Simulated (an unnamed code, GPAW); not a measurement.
# Polarisability and absorbance of two-dimensional TiSe2 (model structure), part 2 of 2

Wanted: the polarisability per area and the absorbance of a TiSe2 (model structure) sheet. The structure is a model built here, which may or may not match a known phase. The cell is first relaxed with the unnamed code.

GPAW 26.7.0; DFT, PBE, plane-wave PAW (GPAW data sets), scalar-relativistic, RPA, optical limit.

So far: Set-up; Relaxation.

**3. Ground state**

The self-consistent density comes first; it also tells whether there is a gap, which decides the occupations and the need for a Drude term.

This step: DFT, PBE, plane-wave PAW (GPAW data sets), scalar-relativistic, ground state (GPAW 26.7.0).

The cell differs from the one that the last finished run ended in (c 30.123 → 19.415 Å).

Input file gs.py:

```python
from ase import Atoms
from ase.dft.bandgap import bandgap
from gpaw import GPAW, PW, FermiDirac

atoms = Atoms(['Se', 'Se', 'Ti'],
              cell=[[3.53699607, 0.00000000, 0.00000000],
                    [1.76849804, 3.06312845, 0.00000000],
                    [0.00000000, 0.00000000, 19.41534880]],
              scaled_positions=[[1.00000000, 0.00000000, 0.57984641],
                                [0.66666667, 0.66666667, 0.42015359],
                                [0.33333333, 0.33333333, 0.50000000]],
              pbc=[True, True, False])
atoms.calc = GPAW(mode=PW(400), xc='PBE', kpts={'size': (7, 7, 1), 'gamma': True},
                  occupations=FermiDirac(0.05), maxiter=150, txt='gs.txt')
print('energy (eV)', atoms.get_potential_energy())
print('Fermi level (eV)', atoms.calc.get_fermi_level())
print('valence electrons', atoms.calc.get_number_of_electrons())
print('gap (eV)', bandgap(atoms.calc, output=None)[0])
print('direct gap (eV)', bandgap(atoms.calc, direct=True, output=None)[0])
atoms.calc.write('gs.gpw')
```

The run is started by

```bash
OMP_NUM_THREADS=1 python gs.py
```

Numbers of over 12 decimals in the logs are rounded to 6 here.

The program printed:

```text
__  _  _
 | _ |_)|_||  |
 |__||  | ||/\| - 26.7.0

Versions:
  Python: 3.12.14
  ASE:    3.29.0
  Numpy:  2.5.5
  Scipy:  1.18.1
  Libxc:  7.0.0

Input parameters:
  mode=PW(ecut=400.0),
  kpts=MonkhorstPack(size=(7, 7, 1), gamma=True),
  maxiter=150,
  occupations=Occupations(name='fermi-dirac', width=0.05, fixmagmom=False),
  xc=XC(name='PBE')

Diagonalizing LCAO Hamiltonian
Converting LCAO to pw mode

           Se

        Ti
             Se

Atoms  # Å, Bohr magnetons
|   | symbol |        x |        y |         z |    initial magnetic moments |
| 0 |     Se | 3.536996 | 0.000000 | 11.257920 | ( 0.0000,  0.0000,  0.0000) |
| 1 |     Se | 3.536996 | 2.042086 |  8.157428 | ( 0.0000,  0.0000,  0.0000) |
| 2 |     Ti | 1.768498 | 1.021043 |  9.707674 | ( 0.0000,  0.0000,  0.0000) |

Unit cell  # Å
| periodic |        x |        y |         z |   lengths |    angles |
|      yes | 3.536996 | 0.000000 |  0.000000 |  3.536996 | 90.000000 |
|      yes | 1.768498 | 3.063128 |  0.000000 |  3.536996 | 90.000000 |
|       no | 0.000000 | 0.000000 | 19.415349 | 19.415349 | 60.000000 |

Number of symmetries: 1
Symmetry operations  # r_c * U_cc + t_c -> r_c
|   | kind |            matrix            |
| 0 |  E   |  1, 0, 0,  0, 1, 0,  0, 0, 1 |

BZ-sampling:
  Number of BZ points: 49
  Number of IBZ points: 25

  Monkhorst-Pack size: [7, 7, 1]
  Monkhorst-Pack shift: [0, 0, 0]

K-points  # in reciprocal-cell coordinates
|     |                                coordinates |     weight |
|   0 | (  0.00000000,   0.00000000,   0.00000000) | 0.02040816 |
|   1 | (  0.00000000,   0.14285714,   0.00000000) | 0.04081633 |
|   2 | (  0.00000000,   0.28571429,   0.00000000) | 0.04081633 |
|   3 | (  0.00000000,   0.42857143,   0.00000000) | 0.04081633 |
|   4 | (  0.14285714,  -0.42857143,   0.00000000) | 0.04081633 |
|   5 | (  0.14285714,  -0.28571429,   0.00000000) | 0.04081633 |
|   6 | (  0.14285714,  -0.14285714,   0.00000000) | 0.04081633 |
|   7 | (  0.14285714,   0.00000000,   0.00000000) | 0.04081633 |
|   8 | (  0.14285714,   0.14285714,   0.00000000) | 0.04081633 |
|   9 | (  0.14285714,   0.28571429,   0.00000000) | 0.04081633 |
| ... |                                            |            |
|  24 | (  0.42857143,   0.42857143,   0.00000000) | 0.04081633 |

Plane wave coefficients: 3832
Cutoff: 400.0 eV

Spin-components: 1 (collinear spins)
Bands:           19
Projectors:      16
Spin-degeneracy: 2
Datatype:        complex128

Parallelization:
  kpt:    1
  domain: 1
  band:   1

Density:
  Valence electrons: 24.0
  Components: 1
  Grid points: [18 18 90]
  Charge: 0.0  # |e|

Potential:
  Grid points: [18 18 90]

species:
  Se:
    name:    Selenium
    id:
    Z:       34.0
    valence: 6
    core:    28
    charge:  0.0  # [|e|]
    compensation charges:
      type: gauss
      rc: 0.27  # [Å]
      lmax: 2
    cutoffs:
      filter: 1.77  # [Å]
      core: 2.67  # [Å]
    projectors
    | kind |    occ | energy [eV] | rcut [Å] |
    |   4s |  2.000 |     -17.277 |    0.847 |
    |   4p |  4.000 |      -6.512 |    1.005 |
    |    s |        |       9.935 |    0.847 |
    |    p |        |      20.699 |    1.005 |
    |    d |        |       0.000 |    0.847 |

    Using partial waves for Se as LCAO basis

  Ti:
    name:    Titanium
    id:
    Z:       22.0
    valence: 12
    core:    10
    charge:  0.0  # [|e|]
    compensation charges:
      type: gauss
      rc: 0.38  # [Å]
      lmax: 2
    cutoffs:
      filter: 2.23  # [Å]
      core: 1.02  # [Å]
    projectors
    | kind |    occ | energy [eV] | rcut [Å] |
    |   3s |  2.000 |     -62.623 |    1.270 |
    |   4s |  2.000 |      -4.466 |    1.270 |
    |   3p |  6.000 |     -38.862 |    1.058 |
    |   4p |  0.000 |      -1.466 |    1.058 |
    |   3d |  2.000 |      -4.258 |    1.058 |
    |    d |        |      22.953 |    1.058 |

    Using partial waves for Ti as LCAO basis

Reference energy: -155431.078543  # eV

eigensolver:
  PPCG
  Converge bands: occupied
  niter=2

density mixing:
  MSR1-Mixer
  Pratt-step length: 0.05
  Maximum mixing coefficient: 0.75
  Old densities: 10
  SVD Regularization: 0.005
  Good broyden scale: 1.0
  Trust region scale: 1.0
  Backstep threshold: 4.0
  History deletion threshold: 6.0
  Fourier metric: weight=20.0, sigma=0.015

occupation numbers:
  Fermi-Dirac:
    width: 0.0500  # eV

poisson solver:
  ecut: 3200.0  # eV

xc functional:
  name: PBE with 2 nearest neighbor stencil

convergence criteria:
- Maximum [total energy] change in last 3 cyles: 0.0005 eV / valence electron
- Maximum integral of absolute [dens]ity change: 0.0001 electrons / valence electron
- Maximum integral of absolute [eigenst]ate change: 4e-08 eV^2 / valence electron
maximum number of iterations: 150

SCF iterations
|iter     |      energy | eigst |  dens |
|iter:   1||  -17.357842 | -0.11 |       |
|iter:   2||  -17.211996 | -2.14 | -1.11 |
|iter:   3||  -16.953487 | -1.83 | -1.19 |
|iter:   4||  -16.928013 | -2.27 | -1.44 |
|iter:   5||  -16.936094 | -2.97 | -1.78 |
|iter:   6||  -16.932792c| -3.62 | -2.20 |
|iter:   7||  -16.932819c| -4.65 | -3.07 |
|iter:   8||  -16.932822c| -5.36 | -3.50 |
|iter:   9||  -16.932822c| -5.99 | -4.27c|
|iter:  10||  -16.932822c| -6.48 | -4.86c|
|iter:  11||  -16.932822c| -6.99 | -5.45c|
|iter:  12||  -16.932822c| -7.40c| -6.01c|

Converged in 12 steps
Energy contributions relative to reference atoms: (reference = -155431.078543)

Energy contributions:
  Kinetic:          22.250983
  Coulomb:         -23.929439
  Zero:             -0.039480
  External:          0.000000
  Xc:              -15.210713
  Entropy:          -0.008345
  Spinorbit:         0.000000
  ----------------------------
  Free energy:     -16.936995
  Extrapolated:    -16.932822

dipole moment: (-19.718343, -11.384390, 0.000143)  # |e|*Ang

Fermi level: -1.770
Eigenvalues  # (at kpt = [0.000, 0.000, 0.000])
| band index |      eig [eV] | occ [0-2] |
|          0 |       -59.397 |     2.000 |
|        ... |               |           |
|          2 |       -35.611 |     2.000 |
|          3 |       -35.611 |     2.000 |
|          4 |       -15.345 |     2.000 |
|          5 |       -14.429 |     2.000 |
|          6 |        -6.211 |     2.000 |
|          7 |        -3.910 |     2.000 |
|          8 |        -3.910 |     2.000 |
|          9 |        -3.151 |     2.000 |
|         10 |        -1.276 |     0.000 |
|         11 |        -1.276 |     0.000 |
|         12 |        -1.270 |     0.000 |
|         13 |        -1.270 |     0.000 |
|         14 |        -0.923 |     0.000 |
|         15 |         1.743 |     0.000 |
|         16 |         1.743 |     0.000 |
|         17 |         2.845 |     0.000 |
|         18 |         3.321 |     0.000 |

No gap
No difference between direct/indirect transitions
vacuum-level: 3.597  # V

--- standard output ---
energy (eV) -16.932822
Fermi level (eV) -1.769849
valence electrons 24.0
gap (eV) 0.0
direct gap (eV) 0.0
```

This step gave:

- energy: -16.93 eV
- Fermi energy: -1.770 eV
- electrons: 24

There are states at the Fermi level within the smearing, so the occupations stay smeared and the carriers get a Drude term.

**4. Coarser mesh, 12×12×1**

The spectrum is a sum over the zone, so the mesh is the first thing to converge.

This step: DFT, PBE, plane-wave PAW (GPAW data sets), scalar-relativistic, bands at fixed density (GPAW 26.7.0).

Input file nscf.py:

```python
from ase.dft.bandgap import bandgap
from gpaw import GPAW, FermiDirac

calc = GPAW('gs.gpw').fixed_density(kpts={'size': (12, 12, 1), 'gamma': True}, nbands=54, convergence={'bands': 48},
                                    occupations=FermiDirac(0.05), txt='nscf.txt')
print('gap (eV)', bandgap(calc, output=None)[0])
print('direct gap (eV)', bandgap(calc, direct=True, output=None)[0])
print('top band over the Fermi level (eV)', min(calc.get_eigenvalues(kpt=k)[47] for k in range(len(calc.get_ibz_k_points()))) - calc.get_fermi_level())
calc.write('full.gpw', mode='all')
```

The run is started by

```bash
OMP_NUM_THREADS=1 python nscf.py
```

The program printed:

```text
Diagonalizing LCAO Hamiltonian
Converting LCAO to pw mode
convergence criteria:
- Maximum integral of absolute [eigenst]ate change: 4e-08 eV^2 / valence electron
maximum number of iterations: 150

SCF iterations
|iter     |      energy | eigst |  dens |
|iter:   1||             | +3.38 |       |
|iter:   2||             | +2.00 |       |
|iter:   3||             | +1.08 |       |
|iter:   4||             | -0.06 |       |
|iter:   5||             | -1.08 |       |
|iter:   6||             | -2.01 |       |
|iter:   7||             | -2.83 |       |
|iter:   8||             | -3.63 |       |
|iter:   9||             | -4.34 |       |
|iter:  10||             | -4.97 |       |
|iter:  11||             | -5.49 |       |
|iter:  12||             | -5.94 |       |
|iter:  13||             | -6.32 |       |
|iter:  14||             | -6.67 |       |
|iter:  15||             | -6.97 |       |
|iter:  16||             | -7.31 |       |
|iter:  17||             | -7.69c|       |
SCF steps: 17
  __  _  _
 | _ |_)|_||  |
 |__||  | ||/\| - 26.7.0

Versions:
  Python: 3.12.14
  ASE:    3.29.0
  Numpy:  2.5.5
  Scipy:  1.18.1
  Libxc:  7.0.0

Input parameters:
  mode=PW(ecut=400.0),
  convergence={'bands': 48},
  gpts=array([18, 18, 90]),
  kpts=MonkhorstPack(size=(12, 12, 1), gamma=True),
  maxiter=150,
  nbands=54,
  occupations=Occupations(name='fermi-dirac', width=0.05, fixmagmom=False),
  parallel={},
  xc=XC(name='PBE')

--- standard output ---
gap (eV) 0.0
direct gap (eV) 0.0
top band over the Fermi level (eV) 17.045229
```

**5. Dielectric function on the coarser mesh, 12×12×1**

Transitions between filled and empty bands, summed over the zone, give the optical response, so mesh, band count and broadening shape it.

This step: DFT, PBE, plane-wave PAW (GPAW data sets), scalar-relativistic, RPA, optical limit (GPAW 26.7.0).

Input file df.py:

```python
from gpaw.response.df import DielectricFunction

df = DielectricFunction('full.gpw', frequencies={'type': 'nonlinear', 'domega0': 0.03, 'omega2': 8},
                        ecut=50,
                        eta=0.1,
                        nbands=48,
                        truncation='2D',
                        rate=0.2,
                        txt='df.txt')
for direction in ['x']:
    df.get_polarizability(xc='RPA', direction=direction, filename=f'df_{direction}.csv')
```

The run is started by

```bash
OMP_NUM_THREADS=1 python df.py
```

The program printed:

```text
Using integrator: PointIntegrator
NonLinearFrequencyDescriptor(from 0.000 to 78.754 eV, 518 points)
Nonperiodic BCs:  [False False  True]
Using integrator: PointIntegrator
NonLinearFrequencyDescriptor(from 0.000 to 78.754 eV, 518 points)
Nonperiodic BCs:  [False False  True]
Using integrator: PointIntegrator

Calculating chi0 body with:
    Ground state adapter containing:
    Number of spins: 1
    Number of kpoints: 144
    Number of irreducible kpoints: 74
    Number of completely occupied states: 10
    Number of partially occupied states: 14

    Linear response parametrization:
    q_c: [0.0, 0.0, 0.0]
    Number of frequency points: 518
    Planewave cutoff: 50.0
    Number of bands: 48
    Number of planewaves: 167
    Broadening (eta): 0.1

Integrating chi0 body.

Symmetries of q_c:
    Direct symmetries (Uq -> q): 1
    Indirect symmetries (TUq -> q): 1
In total 2 allowed symmetries.

74 groups of equivalent kpoints. 48.611111% reduction.

Integral kind: spectral function

Calculating chi0 optical extensions with:
    Ground state adapter containing:
    Number of spins: 1
    Number of kpoints: 144
    Number of irreducible kpoints: 74
    Number of completely occupied states: 10
    Number of partially occupied states: 14

    Linear response parametrization:
    Number of frequency points: 518
    Planewave cutoff: 50.0
    Number of bands: 48
    Number of planewaves: 167
    Broadening (eta): 0.1
Integrating chi0 head and wings.

Symmetries of q_c:
    Direct symmetries (Uq -> q): 1
    Indirect symmetries (TUq -> q): 1
In total 2 allowed symmetries.

74 groups of equivalent kpoints. 48.611111% reduction.

Integral kind: spectral function wings

Calculating drude chi0 with:
    Number of frequency points:518
    Plasma frequency decay rate: 0.2 eV

    Ground state adapter containing:
    Number of spins: 1
    Number of kpoints: 144
    Number of irreducible kpoints: 74
    Number of completely occupied states: 10
    Number of partially occupied states: 14

Symmetries of q_c:
    Direct symmetries (Uq -> q): 1
    Indirect symmetries (TUq -> q): 1
In total 2 allowed symmetries.

74 groups of equivalent kpoints. 48.611111% reduction.

Integral kind: intraband
Plasma frequency:
[[1.19+0.j 0.  +0.j 0.  +0.j]
 [0.  +0.j 1.19-0.j 0.  -0.j]
 [0.  +0.j 0.  -0.j 0.01-0.j]]
```

Some rows of df_x.csv (energy; Re and Im without local fields; Re and Im with them):

```text
0.000000, 72.201817, 0.000000, 71.568831, 0.000000
0.460735, 9.651250, 11.467412, 9.084077, 11.287713
0.943989, 15.621630, 14.199023, 14.854844, 13.121691
1.451455, -3.809822, 5.118577, -4.111287, 5.174041
1.984998, -1.243138, 3.232737, -1.776217, 3.420430
2.546682, 1.955126, 3.386797, 1.569127, 3.255837
3.138794, 3.238980, 3.901555, 2.805985, 3.576586
3.763875, 0.915092, 6.448542, 0.810810, 5.625773
4.424758, -0.472491, 4.535366, -0.242147, 4.268545
5.124608, -1.535392, 2.554621, -1.561784, 2.645902
5.866977, -1.074714, 1.458075, -1.219614, 1.413196
6.655862, -0.031988, 0.936146, -0.224461, 0.911534
7.495775, 0.274705, 1.717629, 0.013588, 1.639700
8.391833, 0.097782, 1.969690, -0.199936, 1.734847
9.349861, 0.030590, 2.522438, -0.255643, 1.953544
10.376517, -1.424078, 1.949810, -1.206203, 1.589173
11.479449, -1.106321, 1.479322, -0.731496, 1.050462
12.667487, -1.002459, 0.944421, -0.711505, 0.768427
13.950874, -1.064247, 0.794788, -0.624288, 0.755329
```

The absorbance of the free sheet, E ∥ x has structure finer than the step of the table below, so its rows give means over 1 eV, whole bins alone (the curve runs from 0.619 to 15.0 eV). Peaks (eV: height): 1.1: 15.6, 1.8: 7.31, 3.6: 13.0, 3.8: 13.0, 4.5: 11.6, 9.9: 11.1, 12.0: 7.86.

Sum at mesh points, not converged in k. Table of absorbance of the free sheet, E ∥ x by photon energy; means over each step:

```
photon energy (eV)  absorbance of the free sheet, E ∥ x (%)
                 2                                     4.56
                 3                                     6.87
                 4                                     11.2
                 5                                     9.63
                 6                                     4.62
                 7                                     4.81
                 8                                     7.56
                 9                                     9.46
                10                                     10.1
                11                                     7.01
                12                                     7.03
                13                                     5.96
                14                                     5.77
```

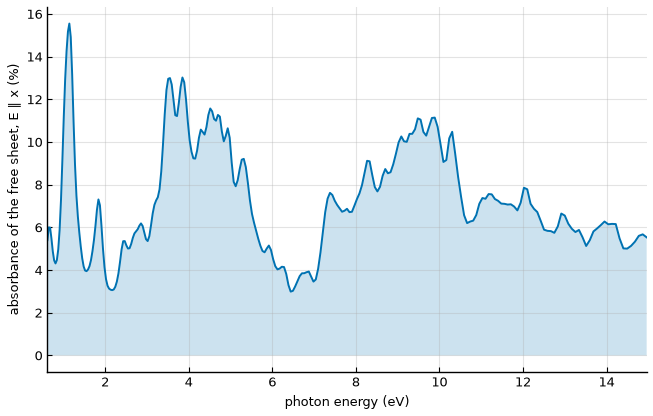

Absorbance of the free sheet, E ∥ x, plotted against photon energy.

The Im polarisability per area, E ∥ x has structure finer than the step of the table below, so its rows give means over 1 eV, whole bins alone (the curve runs from 0.619 to 15.0 eV). Peaks (eV: height): 0.7: 15.4, 1.1: 25.5, 3.5: 6.71.

Sum at mesh points, not converged in k. The Im polarisability per area, E ∥ x by photon energy; means over each step:

```
photon energy (eV)  Im polarisability per area, E ∥ x (Å)
                 2                                   3.88
                 3                                   3.84
                 4                                   5.02
                 5                                   3.41
                 6                                   1.29
                 7                                   1.13
                 8                                   1.61
                 9                                   1.83
                10                                   1.78
                11                                   1.08
                12                                  0.993
                13                                  0.768
                14                                  0.689
```

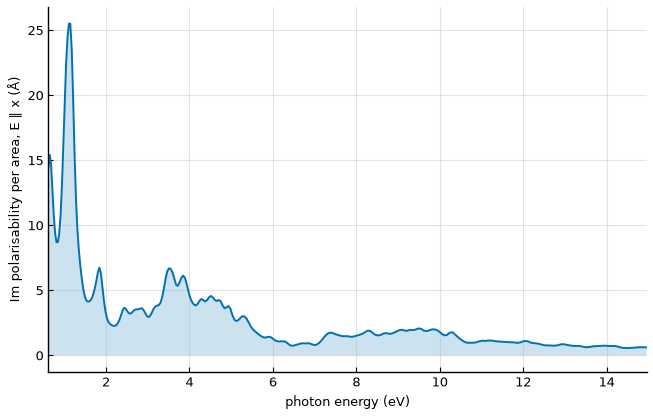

Im polarisability per area, E ∥ x against photon energy.

**6. Summary of results**

In words: At this level (PBE, RPA) the TiSe2 sheet is metallic or nearly so and absorbs 3.3 % of green light at normal incidence. The carriers' damping of 0.2 eV is typed, not computed; it shapes the response at the lowest energies. The run has no spin polarisation; magnetic order or correlation, untested here, could change the spectrum. GPAW gives the polarisability directly, with the Coulomb interaction cut off across the sheet. In this version of GPAW the matrix elements of the optical limit are incomplete, which can lower ε − 1 by up to a tenth where first-row anions or d states rule, and shift it by more in d metals. GPAW's carrier term has the form −ωp²/(ω + i·rate)², which damps like twice the rate and fails at low energy, so the curves leave the lowest energies out. The sum runs over mesh points 0.17 Å⁻¹ apart with no interpolation, so peaks are partly noise of the mesh, and the Drude plasma energy, a sum over the Fermi surface, isn't converged. Besides steps told in other documents, this task had 1 step that ran out of time; those not told in a step above aren't shown.

[Machine, clock and banner lines and Python warnings are left out of the logs.]

[Logs are printed without paths, hosts, clocks, repeated set-up lines and the standing remarks that a program may print on its own settings, such as how far it seeks lower states.]

[Hosts, paths, dates, database ids (printed as entryN), source tags and the programs' standing remarks are cut or masked in the printed files.]
